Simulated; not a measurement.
Si3N: single-point calculation

The run: single-point calculation of Si3N (slab, 8 atoms in the cell). Method and program: DFT, PBEsol, plane waves, PAW, no spin polarisation.

The structure derives from a Materials Project entry. Figures and captions count atoms from 1; the log counts them from 0 in places.

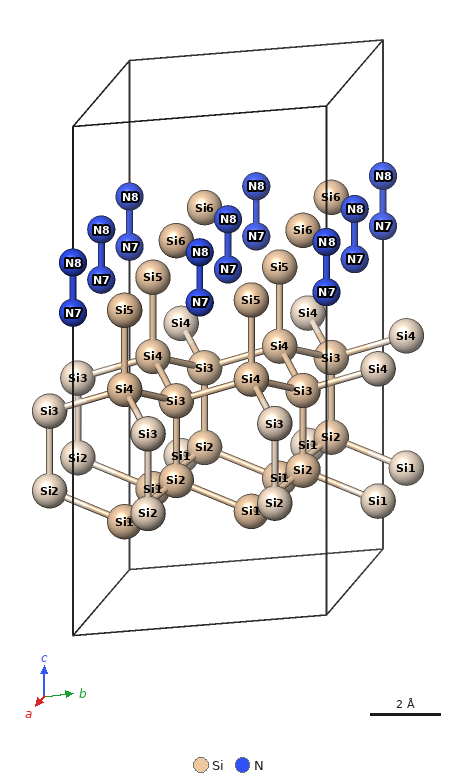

**Figure 1.** The structure as given in the input (ball-and-stick view of the 2 × 2 repeat of the cell, with the vacuum cut short, seen slightly off an axis; neighbours outside the cell are drawn fainter; atoms are numbered from 1 in the order of the input).

### Input file
```yaml
crystal:
  lattice:
    - [3.8248883482, 0.0, 0.0]
    - [-1.9124441741, 3.3124504762, 0.0]
    - [0.0, 0.0, 27.2211317575]
  atoms:
    - { symbol: Si, position: [0.6666666667, 0.3333333333, 0.3122574063] }
    - { symbol: Si, position: [0.3333333333, 0.6666666667, 0.3415299163] }
    - { symbol: Si, position: [0.3333333333, 0.6666666667, 0.4284226885] }
    - { symbol: Si, position: [0.6666666667, 0.3333333333, 0.4567009871] }
    - { symbol: Si, position: [0.6666666667, 0.3333333333, 0.5430704561] }
    - { symbol: Si, position: [0.3333333333, 0.6666666667, 0.6033779834] }
    - { symbol: "N", position: [0.0, 0.0, 0.5561301162] }
    - { symbol: "N", position: [0.0, 0.0, 0.6109091031] }
basis:
  ecutwfc: 420
kpoints:
  mp_grid: { grid: [9, 9, 1], shift: [0.5, 0.5, 0.0] }
hamiltonian:
  xc: pbesol
scf:
  occupations: { method: gaussian, width: 0.05 }
  algorithm: density_mixing
output:
  forces: true
  eigenvalues: true
efield:
  axis: 3
  dipole_correction: true
  ramp_width: 0.04
```

Run on 1 thread of AMD EPYC (Zen 5), 64 GiB of memory available, shared host.

Command:
```bash
dft run input.yaml --threads 1 --pin off --max-ram 2560MiB --backend cpu --events-out ev --progress --plain --runs-dir out
```

### Log
```
Warning: crystal.symmetry: narrowed to the stabiliser of the k-point mesh — unitary ops 6 → 2; excluded 4 operations that carry a point of the 9×9×1 mesh (shift [0.5, 0.5, 0]) off the mesh (the run samples exactly the mesh kpoints.mp_grid names, as under crystal.symmetry.detect: false, and its converged state has the mesh's symmetry, not the crystal's; ε∞, the Born charges and the force constants of a linear response (`dielectric:` by the response, `phonons.method: dfpt`) are averaged over those of the crystal's operations that the state keeps within a tolerance, where `mesh_tensors`, `unaveraged_element` or `gamma_mean_max_change_ev_ang2` stands beside them; a row that `dielectric.field_direction` solves alone is averaged likewise, with nothing beside; a Γ-centred mesh of equal divisions is mapped onto itself by every operation and keeps the whole group, as does a half-shifted one under kpoints.further_shifts: images)
Engine: dft, x86_64-unknown-linux-gnu
Pseudopotentials: kind: paw
Pseudopotential: Si, paw, valence charge 4, recommended cutoff 420 eV (normal), Si.paw
Pseudopotential: N, paw, valence charge 5, recommended cutoff 420 eV (normal), N.paw
Functional definition: PBEsol
  exchange = pbesol_x
  correlation = pbesol_c
Crystal: 8 atoms, lattice volume = 344.885 Å³
Basis set: ecut = 420 eV, 6739 PW (Γ), exchange–correlation on 54×54×384 points (8 copies of the dense FFT grid, shifted against one another)
Bands: 25, of which v1, the nominal top of the filled ones, is band 17 counted from 1 (16 counted from 0)
Symmetry: 2 space group operations
k-points: 25 of 81 (time reversal used)
Non-local potential: Si, projectors of the file, l = 0: 2, l = 1: 2, l = 2: 2
Non-local potential: N, projectors of the file, l = 0: 2, l = 1: 2, l = 2: 1
PAW form: soft (Blöchl's): semilocal exchange-correlation on the pseudo side does not see the compensation charge
PAW frozen core: Si, regenerated for the run's functional, and the local potential with it (the file was generated under x = pbe(κ = 0.804, μ = 0.2195149727645171), c = pbe(β = 0.06672455060314922))
PAW frozen core: N, regenerated for the run's functional, and the local potential with it (the file was generated under x = pbe(κ = 0.804, μ = 0.2195149727645171), c = pbe(β = 0.06672455060314922))
PAW one-centre angular grid: Si, 110 points (default); XC on 64 Gauss nodes
PAW one-centre angular grid: N, 110 points (default); XC on 64 Gauss nodes
Initial density: superposition of atomic densities (neutral atoms: chi_scale 0, normalization atom), corrected by the library's trained network
Initial wavefunctions: pseudopotential atomic-orbital guess
Functional: x = pbesol(κ = 0.804, μ = 0.12345679012345678), c = pbesol(β = 0.046)
SCF iter   1: F=—  HF=-4480.374215 eV  |F-HF|=—  |Δ(HF+E_count)|=         —  Δρ=6.06e-3  dr2=4.19e-1  ethr=1.77e-3  p=0.053 e·Å  D=2.80e-2 V/Å  ΔV_dip=-0.76 eV  dr2_dipole=5.36e-3  V_vac-E_F(+/−)=4.36/5.12 eV  ⟨swp⟩=9.3  Hψ=4357  notcnv=0  defer=10
efield: sawtooth ramp at fractional position 0.9416 (placed from the atoms, in the widest stretch of the axis that holds none; the zero of the levels goes with the place), width 0.0400; the density the first Hamiltonian is built on has a dipole p = 0.053 e·Å; the dipole correction subtracts the counter field D = 2.80e-2 V/Å, which shifts the + side's vacuum level by -0.76 eV against the − side's; the planar-averaged density in the ramp window peaks in size at 3.5e-6 e/Å³
preconditioner: auto → LDOS  [metal: Δε(μ)=0.010 eV  Ē_g=7.740 eV  σ=0.050 eV  W_gap=0.11  n_scr=16 (ndim 8)  ℏωp=11.3 eV  f_vac=0.560  D(μ)=4.63/eV (n_scr^D=12)  β→1.0]
SCF iter   2: F=—  HF=-4480.377805 eV  |F-HF|=—  |Δ(HF+E_count)|=   3.59e-3  Δρ=4.89e-3  dr2=5.19e-1  ethr=1.23e-3  p=0.090 e·Å  D=4.73e-2 V/Å  ΔV_dip=-1.29 eV  dr2_dipole=1.99e-1  V_vac-E_F(+/−)=3.75/5.04 eV  ⟨swp⟩=3.3  Hψ=1324  notcnv=0  defer=60
SCF iter   3: F=—  HF=-4480.330523 eV  |F-HF|=—  |Δ(HF+E_count)|=   4.73e-2  Δρ=1.33e-3  dr2=4.45e-2  ethr=1.23e-3  p=0.048 e·Å  D=2.52e-2 V/Å  ΔV_dip=-0.68 eV  dr2_dipole=1.67e-3  V_vac-E_F(+/−)=4.34/5.02 eV  ⟨swp⟩=3.0  Hψ=977  notcnv=0  defer=60
SCF iter   4: F=—  HF=-4480.327897 eV  |F-HF|=—  |Δ(HF+E_count)|=   2.63e-3  Δρ=9.36e-4  dr2=2.48e-2  ethr=1.31e-4  p=0.057 e·Å  D=2.98e-2 V/Å  ΔV_dip=-0.81 eV  dr2_dipole=1.28e-2  V_vac-E_F(+/−)=4.16/4.97 eV  ⟨swp⟩=2.0  Hψ=946  notcnv=0  defer=60
SCF iter   5: F=—  HF=-4480.326265 eV  |F-HF|=—  |Δ(HF+E_count)|=   1.63e-3  Δρ=4.43e-4  dr2=4.48e-3  ethr=7.31e-5  p=0.049 e·Å  D=2.55e-2 V/Å  ΔV_dip=-0.69 eV  dr2_dipole=1.53e-3  V_vac-E_F(+/−)=4.23/4.93 eV  ⟨swp⟩=1.0  Hψ=566  notcnv=0  defer=60
SCF iter   6: F=—  HF=-4480.325905 eV  |F-HF|=—  |Δ(HF+E_count)|=   3.60e-4  Δρ=2.30e-4  dr2=6.19e-4  ethr=1.32e-5  p=0.045 e·Å  D=2.38e-2 V/Å  ΔV_dip=-0.65 eV  dr2_dipole=1.13e-4  V_vac-E_F(+/−)=4.24/4.89 eV  ⟨swp⟩=2.3  Hψ=845  notcnv=0  defer=60
SCF iter   7: F=—  HF=-4480.325852 eV  |F-HF|=—  |Δ(HF+E_count)|=   5.33e-5  Δρ=8.05e-5  dr2=5.69e-5  ethr=1.82e-6  p=0.044 e·Å  D=2.28e-2 V/Å  ΔV_dip=-0.62 eV  dr2_dipole=1.75e-10  V_vac-E_F(+/−)=4.25/4.87 eV  ⟨swp⟩=2.4  Hψ=872  notcnv=0  defer=60
SCF iter   8: F=—  HF=-4480.325975 eV  |F-HF|=—  |Δ(HF+E_count)|=   1.23e-4  Δρ=2.60e-5  dr2=3.55e-6  ethr=1.67e-7  p=0.044 e·Å  D=2.29e-2 V/Å  ΔV_dip=-0.62 eV  dr2_dipole=2.45e-8  V_vac-E_F(+/−)=4.25/4.87 eV  ⟨swp⟩=2.6  Hψ=990  notcnv=0  defer=60
SCF iter   9: F=—  HF=-4480.325976 eV  |F-HF|=—  |Δ(HF+E_count)|=   8.99e-7  Δρ=9.06e-6  dr2=1.35e-6  ethr=1.04e-8  p=0.044 e·Å  D=2.29e-2 V/Å  ΔV_dip=-0.62 eV  dr2_dipole=2.41e-7  V_vac-E_F(+/−)=4.25/4.87 eV  ⟨swp⟩=2.3  Hψ=900  notcnv=0  defer=60
SCF iter  10: F=—  HF=-4480.325976 eV  |F-HF|=—  |Δ(HF+E_count)|=   1.36e-7  Δρ=3.48e-6  dr2=2.16e-7  ethr=3.96e-9  p=0.044 e·Å  D=2.30e-2 V/Å  ΔV_dip=-0.63 eV  dr2_dipole=3.22e-9  V_vac-E_F(+/−)=4.25/4.88 eV  ⟨swp⟩=1.2  Hψ=624  notcnv=0  defer=60
SCF iter  11: F=-4480.325976 eV  HF=-4480.325976 eV  |F-HF|=2.40e-8  |Δ(HF+E_count)|=   2.87e-8  Δρ=1.60e-6  dr2=4.32e-8  ethr=2.94e-10  p=0.044 e·Å  D=2.30e-2 V/Å  ΔV_dip=-0.63 eV  dr2_dipole=2.55e-9  V_vac-E_F(+/−)=4.25/4.88 eV  ⟨swp⟩=14.3  Hψ=3484  notcnv=0
SCF 1 converged in 11 iterations: F = -4480.325976 eV  dr2 = 4.32e-8
  greatest PAW one-centre occupation: 0.814 electrons in one spin orbital (limit 2), on the N atom at site 6 (counted from 0), in its partial waves of l = 0
```

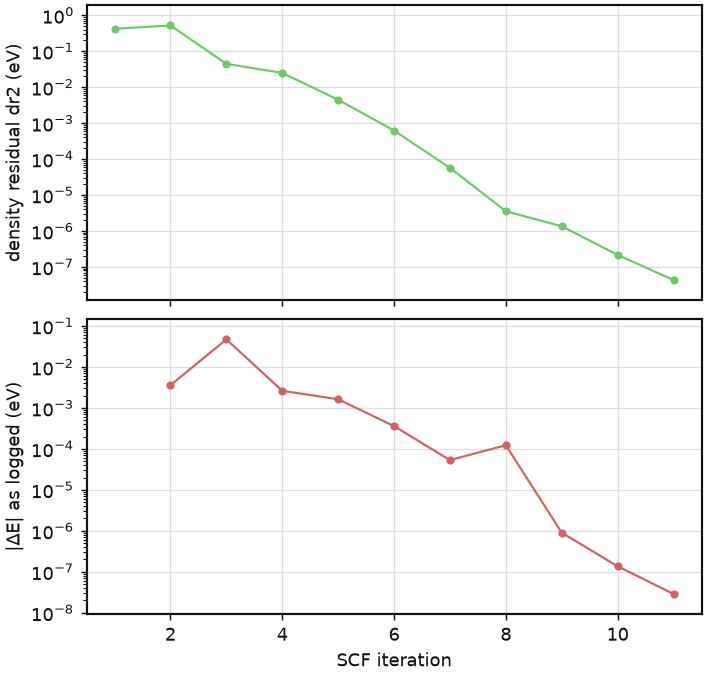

**Figure 2.** Convergence of the self-consistent field: density residual dr2 and size of the energy change against the SCF iteration. The residual falls almost steadily, with no more than small rises.

```
SCF converged after 11 iterations
Free energy (F): -4480.325976 eV
Harris-Foulkes:  -4480.325976 eV  (|F-HF|=2.40e-8)
Internal energy: -4480.320301 eV  (E = F + TS)
E sigma→0 (E₀):  -4480.323139 eV
Entropy (-TS):   -0.005675 eV (-0.709 meV/atom)
Fermi energy:    -0.264870 eV
Dipole field:    D = 0.022969 V/Å  (p = 0.043777 e·Å, saw-weighted, corrected)
Work function:   Φ+ = 4.2510 eV   Φ− = 4.8763 eV
Levels:          The Fermi level and band energies are counted from a zero that moves with the ramp; work functions are not
--- Per-component energies (eV) ---
  E_band       = -210.830024
  E_kinetic    = 484.861558
  E_local      = -15549.696712  (includes V_loc(G=0)·N_el)
  E_nonlocal   = 246.830533
  E_hartree    = 7540.783650
  E_xc         = -441.686462
  E_vxc        = -425.566755  (∫ρ·V_xc dr)
  E_paw        = -3233.917377  (= ΣΔE_a)
  E_vpaw       = -48.263434  (= ΣTr[D̂ρ^β])
  E_aug_tail   = 0.000204  (compensation charges beyond the density's cutoff)
  E_efield     = 0.000503  (sawtooth field / dipole correction)
  E_vefield    = -0.550952  (∫n·V_field dr)
  E_ewald      = 6472.258239
  E_core_change = 0.245562  (= ΣΔE_core)
  E_smearing   = -0.005675  (= −TS)
  E_closure    = -0.000000  (closes the sum)
  Σ components = -4480.325976   (vs F -4480.325976, Δ=0.00e0)
--- Forces (eV/Å), atoms counted from 1 ---
  atom   1  Si     0.01169393    -0.00675149     0.56861730
  atom   2  Si    -0.00416005     0.00240181    -0.88344643
  atom   3  Si    -0.00991605     0.00572503     0.32883583
  atom   4  Si     0.00113198    -0.00065355     0.00489900
  atom   5  Si     0.08475150    -0.04893130     0.16120651
  atom   6  Si    -0.10846191     0.06262051    -0.10251225
  atom   7  N     -0.01130218     0.00652531    -0.00501487
  atom   8  N      0.03627112    -0.02094114    -0.07257731
  max |Σ_I F_I| component: 8.35e-6 eV/Å
--- Band table (eV; the first three rows and the last of 25) ---
  k-point 0: bands = ["-19.3344", "-12.3506", "-11.5297", "-10.3540", "-8.3536", "-6.3619", "-6.1379", "-5.5330", "-4.2132", "-3.7188", "-2.0626", "-1.9877", "-1.6904", "-1.3798", "-1.0412", "-0.5107", "-0.3820", "0.2703", "0.3699", "0.9535", "1.9669", "2.4453", "2.9060", "3.1749", "3.3757"]
  k-point 1: bands = ["-19.2253", "-12.1458", "-11.2190", "-10.0401", "-8.9866", "-6.6074", "-6.3557", "-5.3941", "-4.3248", "-3.4751", "-3.3519", "-2.7863", "-2.0793", "-1.8484", "-1.6860", "-1.0264", "-0.5888", "0.0432", "0.6744", "1.5663", "1.8372", "2.8928", "3.1442", "3.5301", "3.9073"]
  k-point 2: bands = ["-19.0745", "-11.8527", "-10.6915", "-9.8556", "-9.2511", "-7.0520", "-6.5710", "-5.6537", "-5.1417", "-4.4648", "-3.7648", "-2.8410", "-2.5742", "-2.2207", "-1.7773", "-1.4954", "-0.5559", "-0.1906", "1.2381", "1.4287", "2.3896", "2.5239", "2.9575", "3.4856", "3.9909"]
  k-point 24: bands = ["-18.9235", "-11.5376", "-10.4891", "-9.5397", "-8.4359", "-7.7754", "-6.9319", "-6.7260", "-6.1619", "-5.1817", "-3.5800", "-2.9063", "-2.7779", "-2.5986", "-2.0622", "-1.6279", "-0.5405", "0.5373", "0.8005", "1.5800", "1.9156", "2.3932", "3.1578", "3.4767", "4.3511"]
```

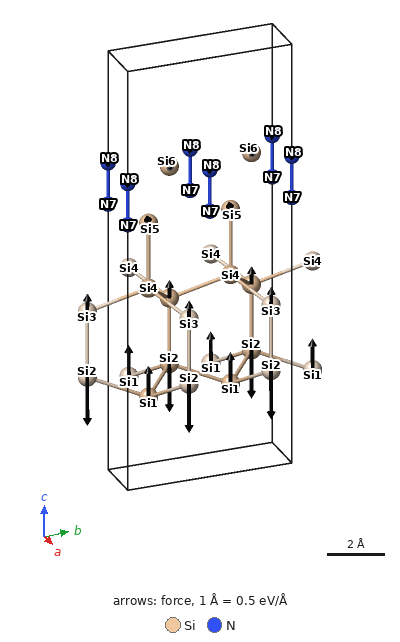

**Figure 3.** Forces on the atoms as black arrows (ball-and-stick view of the 1 × 2 repeat of the cell, with the vacuum cut short, seen slightly off an axis; neighbours outside the cell are drawn fainter; atoms are numbered from 1 in the order of the input); the smallest are left out. The largest act on Si2 (0.88 eV/Å); Si1 (0.57 eV/Å); Si3 (0.33 eV/Å). The geometry is not a stationary point of this energy.

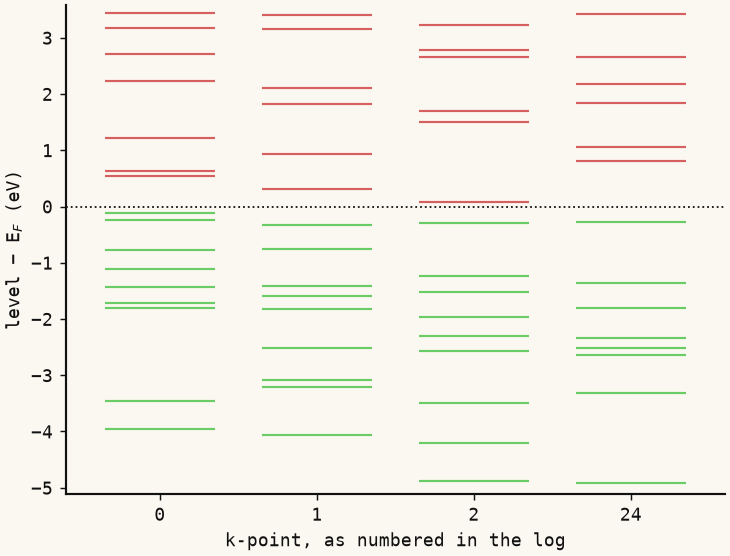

**Figure 4.** Kohn–Sham levels near the Fermi level (dotted) at the few k-points that the log prints; levels within 0.02 eV of each other stand side by side. The system is metallic on the full mesh.

### Results in brief

| quantity | value |
| --- | --- |
| outcome | converged |
| electrons treated | 34 |
| free energy | −4480.3260 eV |
| Fermi energy | −0.265 eV |
| gap on the k-point mesh | none (metallic) |
| largest force (length of the vector) | 0.883 eV/Å |
| wall time | 9 s |
| peak memory | 0.59 GiB |

### Remarks

Settings chosen away from the usual ones: scf.algorithm set to density_mixing; kpoints.mp_grid.shift set to [0.5, 0.5, 0.0]. The program warns: the k-point mesh lowers the symmetry that the run can use.
